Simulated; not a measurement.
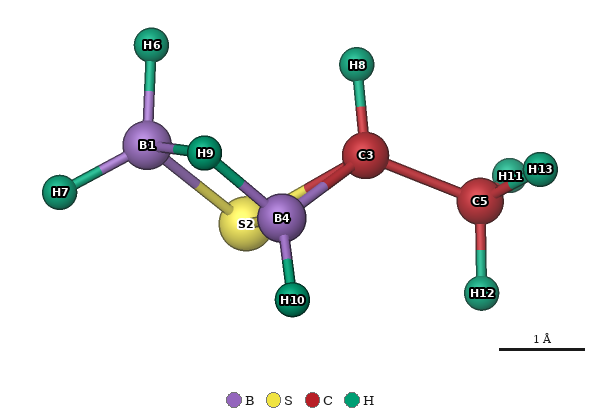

Figure 1. The starting structure (ball-and-stick view, seen at a tilt; atoms are numbered from 1 in the order of the input). Bond lengths as drawn: B–C 1.55 Å, B–H 1.19 to 1.36 Å, B–S 1.89 to 1.90 Å, C–C 1.50 Å, C–H 1.09 Å and C–S 1.87 Å.

## Molecular dynamics of C2H8B2S (part 1 of 3)

System: C2H8B2S.
Method: RKS BLYP-d4/6-31G*.

The geometry comes from this level: PBE0-D4/def2-TZVP. Figures and captions count atoms from 1; the log counts them from 0 in places.

**What the program printed**
```
Functional definition: BLYP
  name "BLYP"
  cite "Becke, Phys. Rev. A 38, 3098 (1988) doi:10.1103/PhysRevA.38.3098"
  cite "Lee, Yang & Parr, Phys. Rev. B 37, 785 (1988) doi:10.1103/PhysRevB.37.785"
  parameter beta = 0.0042
  parameter a = 0.04918
  parameter b = 0.132
  parameter c = 0.2533
  parameter d = 0.349
  exchange = b88_x(beta = beta)
  correlation = lyp_c(a = a, b = b, c = c, d = d)
1186 factors; their error is unknown
mean field evaluation 1: about -14380.0957 eV, gradient 5.9e1 eV
mean field evaluation 2: about -14362.9190 eV, gradient 9.6e1 eV
mean field evaluation 4: about -14389.2807 eV, gradient 7.6e0 eV
mean field evaluation 8: about -14389.4343 eV, gradient 7.5e-2 eV
mean field evaluation 16: about -14389.3503 eV, gradient 3.8e-4 eV
mean field -14389.35034795 eV, -528.7988718350 hartree, gradient 3.5e-5 eV, S^2 0.000000; 0 other end points of the search recorded, 0 dependent functions left out
the calculation of the forces begins
reference -14389.35067318 eV, -528.7988837870 hartree; 23, 23 occupied and 72, 72 virtual orbitals, 1186 factors
md step     0: t =     0.00 fs  T =  1500.0 K  F+E_penalty+E_count = -14390.00945695 eV  E_kin = 2.132790 eV  conserved = -14387.87666696 eV  (29 SCF iters)
these checks for a lower state are left out or cut short: starts, cluster_reference, orbital_swaps, neighbouring_geometries, increment
1186 factors; their error is unknown
mean field -14388.43714382 eV, -528.7653122023 hartree, gradient 9.0e-6 eV, S^2 0.000000; 0 other end points of the search recorded, 0 dependent functions left out
the calculation of the forces begins
reference -14388.43746509 eV, -528.7653240089 hartree; 23, 23 occupied and 72, 72 virtual orbitals, 1186 factors
md step     1: t =     2.00 fs  T =  1023.6 K  F+E_penalty+E_count = -14389.09829613 eV  E_kin = 1.455411 eV  conserved = -14387.64293158 eV  (30 SCF iters, 11 dispersion substeps)
[... from here on the SCF iterations and repeated set-up lines of each step are left out, up to the last step ...]
md step     2: t =     4.00 fs  T =   865.7 K  F+E_penalty+E_count = -14389.01353289 eV  E_kin = 1.230916 eV  conserved = -14387.78300999 eV  (30 SCF iters, 11 dispersion substeps)
md step     3: t =     6.00 fs  T =   740.0 K  F+E_penalty+E_count = -14388.80200290 eV  E_kin = 1.052245 eV  conserved = -14387.75082944 eV  (31 SCF iters, 11 dispersion substeps)
md step     4: t =     8.00 fs  T =   576.1 K  F+E_penalty+E_count = -14388.49915897 eV  E_kin = 0.819108 eV  conserved = -14387.68205411 eV  (31 SCF iters, 11 dispersion substeps)
md step     5: t =    10.00 fs  T =   824.0 K  F+E_penalty+E_count = -14388.93676215 eV  E_kin = 1.171599 eV  conserved = -14387.76865540 eV  (29 SCF iters, 11 dispersion substeps)
md step     6: t =    12.00 fs  T =   905.6 K  F+E_penalty+E_count = -14389.03756630 eV  E_kin = 1.287614 eV  conserved = -14387.75572689 eV  (31 SCF iters, 11 dispersion substeps)
md step     7: t =    14.00 fs  T =   737.4 K  F+E_penalty+E_count = -14388.81814840 eV  E_kin = 1.048536 eV  conserved = -14387.77793494 eV  (30 SCF iters, 11 dispersion substeps)
md step     8: t =    16.00 fs  T =   627.4 K  F+E_penalty+E_count = -14388.61657427 eV  E_kin = 0.892050 eV  conserved = -14387.73536146 eV  (30 SCF iters, 11 dispersion substeps)
md step     9: t =    18.00 fs  T =   598.4 K  F+E_penalty+E_count = -14388.59474781 eV  E_kin = 0.850871 eV  conserved = -14387.75738591 eV  (31 SCF iters, 11 dispersion substeps)
md step    10: t =    20.00 fs  T =   511.0 K  F+E_penalty+E_count = -14388.42235491 eV  E_kin = 0.726596 eV  conserved = -14387.71207124 eV  (32 SCF iters, 11 dispersion substeps)
md step    11: t =    22.00 fs  T =   580.7 K  F+E_penalty+E_count = -14388.55674017 eV  E_kin = 0.825689 eV  conserved = -14387.75054913 eV  (30 SCF iters, 11 dispersion substeps)
md step    12: t =    24.00 fs  T =   744.1 K  F+E_penalty+E_count = -14388.78861337 eV  E_kin = 1.058007 eV  conserved = -14387.75444673 eV  (30 SCF iters, 11 dispersion substeps)
md step    13: t =    26.00 fs  T =   762.5 K  F+E_penalty+E_count = -14388.82717614 eV  E_kin = 1.084226 eV  conserved = -14387.77218028 eV  (31 SCF iters, 11 dispersion substeps)
md step    14: t =    28.00 fs  T =   647.9 K  F+E_penalty+E_count = -14388.56793225 eV  E_kin = 0.921238 eV  conserved = -14387.68138739 eV  (32 SCF iters, 11 dispersion substeps)
md step    15: t =    30.00 fs  T =   857.3 K  F+E_penalty+E_count = -14388.93951066 eV  E_kin = 1.218948 eV  conserved = -14387.76160000 eV  (30 SCF iters, 11 dispersion substeps)
md step    16: t =    32.00 fs  T =   835.6 K  F+E_penalty+E_count = -14388.90797197 eV  E_kin = 1.188057 eV  conserved = -14387.76853616 eV  (30 SCF iters, 11 dispersion substeps)
md step    17: t =    34.00 fs  T =   649.3 K  F+E_penalty+E_count = -14388.51981669 eV  E_kin = 0.923152 eV  conserved = -14387.65234427 eV  (31 SCF iters, 11 dispersion substeps)
md step    18: t =    36.00 fs  T =   771.5 K  F+E_penalty+E_count = -14388.80341273 eV  E_kin = 1.096899 eV  conserved = -14387.76944029 eV  (30 SCF iters, 11 dispersion substeps)
md step    19: t =    38.00 fs  T =   690.0 K  F+E_penalty+E_count = -14388.63442540 eV  E_kin = 0.981124 eV  conserved = -14387.72412469 eV  (30 SCF iters, 11 dispersion substeps)
md step    20: t =    40.00 fs  T =   643.6 K  F+E_penalty+E_count = -14388.53689886 eV  E_kin = 0.915140 eV  conserved = -14387.70023212 eV  (29 SCF iters, 11 dispersion substeps)
md step    21: t =    42.00 fs  T =   915.2 K  F+E_penalty+E_count = -14389.01253040 eV  E_kin = 1.301356 eV  conserved = -14387.79913871 eV  (30 SCF iters, 11 dispersion substeps)
md step    22: t =    44.00 fs  T =   900.7 K  F+E_penalty+E_count = -14388.87924523 eV  E_kin = 1.280690 eV  conserved = -14387.69803450 eV  (30 SCF iters, 11 dispersion substeps)
md step    23: t =    46.00 fs  T =   871.3 K  F+E_penalty+E_count = -14388.90110078 eV  E_kin = 1.238854 eV  conserved = -14387.77341595 eV  (29 SCF iters, 11 dispersion substeps)
md step    24: t =    48.00 fs  T =   779.5 K  F+E_penalty+E_count = -14388.72303936 eV  E_kin = 1.108293 eV  conserved = -14387.73724587 eV  (30 SCF iters, 11 dispersion substeps)
md step    25: t =    50.00 fs  T =   699.4 K  F+E_penalty+E_count = -14388.58650862 eV  E_kin = 0.994481 eV  conserved = -14387.72511993 eV  (29 SCF iters, 11 dispersion substeps)
md step    26: t =    52.00 fs  T =   765.4 K  F+E_penalty+E_count = -14388.71013937 eV  E_kin = 1.088277 eV  conserved = -14387.76592633 eV  (30 SCF iters, 11 dispersion substeps)
md step    27: t =    54.00 fs  T =   807.7 K  F+E_penalty+E_count = -14388.73672681 eV  E_kin = 1.148496 eV  conserved = -14387.74455053 eV  (30 SCF iters, 11 dispersion substeps)
md step    28: t =    56.00 fs  T =   962.2 K  F+E_penalty+E_count = -14388.93059267 eV  E_kin = 1.368152 eV  conserved = -14387.73304173 eV  (31 SCF iters, 11 dispersion substeps)
md step    29: t =    58.00 fs  T =  1031.0 K  F+E_penalty+E_count = -14389.02797297 eV  E_kin = 1.465972 eV  conserved = -14387.74912233 eV  (30 SCF iters, 11 dispersion substeps)
md step    30: t =    60.00 fs  T =   803.2 K  F+E_penalty+E_count = -14388.62558281 eV  E_kin = 1.142090 eV  conserved = -14387.68617440 eV  (30 SCF iters, 11 dispersion substeps)
md step    31: t =    62.00 fs  T =   773.9 K  F+E_penalty+E_count = -14388.58926953 eV  E_kin = 1.100425 eV  conserved = -14387.70531555 eV  (31 SCF iters, 11 dispersion substeps)
md step    32: t =    64.00 fs  T =   834.9 K  F+E_penalty+E_count = -14388.72427697 eV  E_kin = 1.187158 eV  conserved = -14387.76808683 eV  (30 SCF iters, 11 dispersion substeps)
md step    33: t =    66.00 fs  T =   711.2 K  F+E_penalty+E_count = -14388.37641769 eV  E_kin = 1.011277 eV  conserved = -14387.61041516 eV  (29 SCF iters, 11 dispersion substeps)
md step    34: t =    68.00 fs  T =   888.6 K  F+E_penalty+E_count = -14388.75389988 eV  E_kin = 1.263442 eV  conserved = -14387.75096155 eV  (30 SCF iters, 11 dispersion substeps)
md step    35: t =    70.00 fs  T =   874.5 K  F+E_penalty+E_count = -14388.65639719 eV  E_kin = 1.243382 eV  conserved = -14387.69065861 eV  (31 SCF iters, 11 dispersion substeps)
md step    36: t =    72.00 fs  T =   922.4 K  F+E_penalty+E_count = -14388.69310515 eV  E_kin = 1.311519 eV  conserved = -14387.67703288 eV  (31 SCF iters, 11 dispersion substeps)
md step    37: t =    74.00 fs  T =  1099.5 K  F+E_penalty+E_count = -14388.98669232 eV  E_kin = 1.563286 eV  conserved = -14387.73918948 eV  (30 SCF iters, 11 dispersion substeps)
md step    38: t =    76.00 fs  T =  1028.0 K  F+E_penalty+E_count = -14388.80169121 eV  E_kin = 1.461687 eV  conserved = -14387.67737464 eV  (30 SCF iters, 11 dispersion substeps)
md step    39: t =    78.00 fs  T =  1015.0 K  F+E_penalty+E_count = -14388.85635177 eV  E_kin = 1.443156 eV  conserved = -14387.77146975 eV  (30 SCF iters, 11 dispersion substeps)
md step    40: t =    80.00 fs  T =   830.2 K  F+E_penalty+E_count = -14388.51081888 eV  E_kin = 1.180451 eV  conserved = -14387.70768065 eV  (31 SCF iters, 11 dispersion substeps)
md step    41: t =    82.00 fs  T =   664.1 K  F+E_penalty+E_count = -14388.23162013 eV  E_kin = 0.944303 eV  conserved = -14387.68024003 eV  (32 SCF iters, 11 dispersion substeps)
md step    42: t =    84.00 fs  T =   772.5 K  F+E_penalty+E_count = -14388.39654756 eV  E_kin = 1.098433 eV  conserved = -14387.70627781 eV  (32 SCF iters, 11 dispersion substeps)
md step    43: t =    86.00 fs  T =   840.2 K  F+E_penalty+E_count = -14388.50430832 eV  E_kin = 1.194643 eV  conserved = -14387.73512458 eV  (31 SCF iters, 11 dispersion substeps)
md step    44: t =    88.00 fs  T =   920.1 K  F+E_penalty+E_count = -14388.48412199 eV  E_kin = 1.308265 eV  conserved = -14387.62031255 eV  (30 SCF iters, 11 dispersion substeps)
md step    45: t =    90.00 fs  T =  1211.5 K  F+E_penalty+E_count = -14389.03379065 eV  E_kin = 1.722612 eV  conserved = -14387.77864486 eV  (29 SCF iters, 11 dispersion substeps)
md step    46: t =    92.00 fs  T =   975.6 K  F+E_penalty+E_count = -14388.54071820 eV  E_kin = 1.387168 eV  conserved = -14387.64446883 eV  (30 SCF iters, 11 dispersion substeps)
md step    47: t =    94.00 fs  T =   924.8 K  F+E_penalty+E_count = -14388.47033353 eV  E_kin = 1.314866 eV  conserved = -14387.66666216 eV  (31 SCF iters, 11 dispersion substeps)
md step    48: t =    96.00 fs  T =  1046.3 K  F+E_penalty+E_count = -14388.68037984 eV  E_kin = 1.487762 eV  conserved = -14387.72474234 eV  (29 SCF iters, 11 dispersion substeps)
md step    49: t =    98.00 fs  T =   809.8 K  F+E_penalty+E_count = -14388.25275880 eV  E_kin = 1.151487 eV  conserved = -14387.65296815 eV  (30 SCF iters, 11 dispersion substeps)
these checks for a lower state are left out or cut short: starts, cluster_reference, orbital_swaps, neighbouring_geometries, increment
1186 factors; their error is unknown
mean field -14387.66287498 eV, -528.7368583474 hartree, gradient 9.1e-6 eV, S^2 0.000000; 0 other end points of the search recorded, 0 dependent functions left out
the calculation of the forces begins
reference -14387.66320601 eV, -528.7368705125 hartree; 23, 23 occupied and 72, 72 virtual orbitals, 1186 factors
1186 factors; their error is unknown
mean field evaluation 416: about -14365.3647 eV, gradient 8.6e1 eV
mean field -14387.66287498 eV, -528.7368583474 hartree, gradient 2.5e-5 eV, S^2 0.000000; 1 other end points of the search recorded, 0 dependent functions left out
the calculation of the forces begins
reference -14387.66320601 eV, -528.7368705125 hartree; 23, 23 occupied and 72, 72 virtual orbitals, 1186 factors
md step    50: t =   100.00 fs  T =   822.1 K  F+E_penalty+E_count = -14388.31546887 eV  E_kin = 1.168848 eV  conserved = -14387.71544344 eV  (31 SCF iters, 11 dispersion substeps)
```

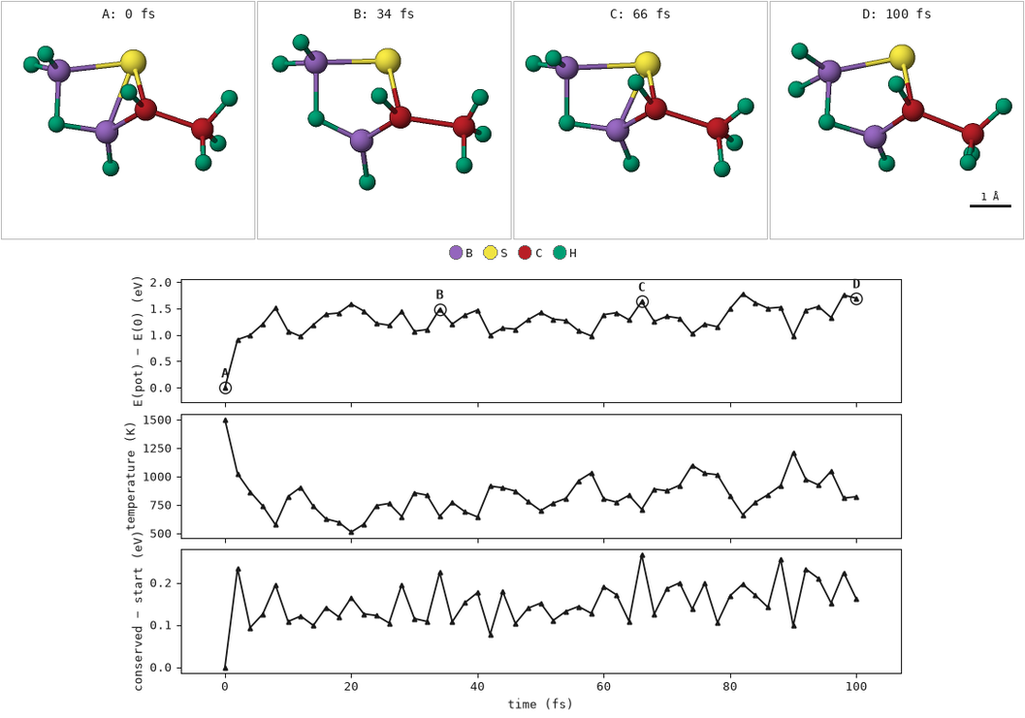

Figure 2. Frames of the molecular dynamics (ball-and-stick, seen at a tilt) above the curves, on which the letters mark them. The trajectory kept here has 51 frames over 100 fs. The temperature starts at 1500 K, ranges from 511 to 1500 K and averages 886 K over the second half. The potential energy ends 1.694 eV above its first value. The conserved quantity stays within 0.27 eV. After an unweighted best fit of the last frame on the first, the root-mean-square displacement is 0.26 Å, and H7 has moved furthest (0.44 Å).

```
Total energy: -14388.31579990 eV, -528.7608528956 hartree
Atom 0 at    -0.186243     1.992313     0.095918 Å, force     0.985188     3.592740     2.145516 eV/Å
Atom 1 at    -1.469131     0.625062    -0.150955 Å, force     1.203872    -0.231689     0.533039 eV/Å
Atom 2 at     0.225951    -0.473102    -0.444499 Å, force    -1.317542    -1.910977    -0.362236 eV/Å
Atom 3 at     0.390349     0.268884     0.889391 Å, force    -0.256913     1.604593    -4.507452 eV/Å
Atom 4 at     0.004336    -2.069352    -0.382165 Å, force     1.683676     3.713669     1.723415 eV/Å
Atom 5 at     0.437068     2.701027    -0.802273 Å, force    -0.955371    -1.416470     0.775650 eV/Å
Atom 6 at    -0.209772     2.717401     1.262559 Å, force    -0.796005    -0.791571    -2.093715 eV/Å
Atom 7 at     0.492763     0.039314    -1.355696 Å, force     0.769339    -0.368000    -0.640680 eV/Å
Atom 8 at     0.945106     1.415044     0.571551 Å, force     0.189206    -0.752469     0.490920 eV/Å
Atom 9 at     0.146288    -0.135202     1.865235 Å, force    -0.152021    -0.835565     3.402310 eV/Å
Atom 10 at    -0.685380    -2.468353    -1.063048 Å, force    -1.119022    -0.713805    -1.214907 eV/Å
Atom 11 at    -0.334557    -2.072962     0.677585 Å, force     0.093604    -1.300519    -0.446798 eV/Å
Atom 12 at     1.042899    -2.422795    -0.520033 Å, force    -0.328012    -0.589938     0.194938 eV/Å
Dipole moment:     0.222141    -0.505766    -0.161026 e Å
```

**Trajectory as extended XYZ (Å, eV, eV/Å), 35 of the 51 frames kept, from step=0 to step=50**
```
13
Properties=species:S:1:pos:R:3:forces:R:3 step=0 time_fs=0.0 energy=-14390.00946 temperature=1500.0
B    -0.1659    2.0441    0.1023    0.1560   0.5625  -0.0465
S    -1.3472    0.5670   -0.1082   -1.3610   0.2068  -0.1381
C     0.1595   -0.4882   -0.4356    0.5452  -0.1381  -0.0729
B     0.2403    0.3204    0.8886    0.5157  -0.1354   0.4380
C    -0.0864   -1.9685   -0.4591   -0.0179  -0.1856  -0.0224
H     0.4195    2.3248   -0.9032    0.0575   0.0641  -0.1049
H    -0.5884    2.8907    0.8289   -0.0470   0.1117   0.0693
H     0.6695   -0.0893   -1.3105    0.1912   0.0606  -0.2888
H     0.8663    1.4562    0.7693    0.0179  -0.0466   0.0450
H     0.2488   -0.0238    2.0247   -0.0036  -0.0327   0.1410
H    -0.6092   -2.2900   -1.3626   -0.1775  -0.1430  -0.2927
H    -0.6628   -2.2914    0.4100   -0.1813  -0.1346   0.2657
H     0.8763   -2.4867   -0.4295    0.3047  -0.1898   0.0073
13
Properties=species:S:1:pos:R:3:forces:R:3 step=1 time_fs=2.0 energy=-14389.09830 temperature=1023.6
B    -0.1474    2.0650    0.0999   -2.9919  -0.1039   1.9772
S    -1.3615    0.5591   -0.1107   -0.7301   0.5914  -0.1282
C     0.1712   -0.4871   -0.3978    0.3852  -0.2063  -2.2007
B     0.2813    0.3097    0.8890   -0.2031   1.2735  -2.0577
C    -0.1078   -1.9866   -0.4777    4.3216   1.9293   2.6888
H     0.4485    2.3383   -0.7644    1.6709   0.8654  -3.2686
H    -0.6252    2.9316    0.7633    0.0461   0.0248   0.3296
H     0.6718   -0.0261   -1.2935   -0.1820  -0.6285   0.4859
H     0.7975    1.4995    0.6559    1.3959  -0.8256   1.2608
H     0.1865    0.0347    1.9381    0.0477  -0.7259   3.1928
H    -0.5762   -2.3000   -1.3019   -1.8912  -1.1303  -3.8689
H    -0.7154   -2.2371    0.3547   -0.3758  -0.8326   1.3480
H     0.9659   -2.4071   -0.4529   -1.4934  -0.2314   0.2410
13
Properties=species:S:1:pos:R:3:forces:R:3 step=3 time_fs=6.0 energy=-14388.80200 temperature=740.0
B    -0.1425    2.1077    0.1097   -0.5242   0.5073  -1.8071
S    -1.3921    0.5459   -0.1163    0.5547   1.1975  -0.0591
C     0.1966   -0.4882   -0.3473   -1.1182  -1.3068  -3.3794
B     0.3589    0.3023    0.8765   -1.5509   1.1365   3.6839
C    -0.1154   -2.0063   -0.4962   -0.5411   0.9215  -0.5910
H     0.6597    2.4476   -0.8158   -1.1827  -0.4437   0.3090
H    -0.6881    3.0110    0.6757    0.3114  -0.2151   0.5368
H     0.6570    0.0188   -1.2045    0.2837  -0.5609  -0.3851
H     0.8487    1.4732    0.5966    1.0525  -0.4713   1.1965
H     0.0762    0.0853    2.0718    0.8389   0.1127  -1.0217
H    -0.6514   -2.3953   -1.4961    1.2561   1.1962   1.8040
H    -0.8312   -2.2235    0.3655    1.3250  -0.5934  -0.6564
H     0.9592   -2.2950   -0.4674   -0.7052  -1.4804   0.3697
```

Timing: the run behind this (13 atoms in its input) needed 50 s of wall time on 4 threads of Arm Neoverse V2. The command was `dft run in.yaml --threads 4 --pin off --events-out ev --progress --plain --max-ram 10444MiB`. The host was shared with other jobs. The program was a development build.
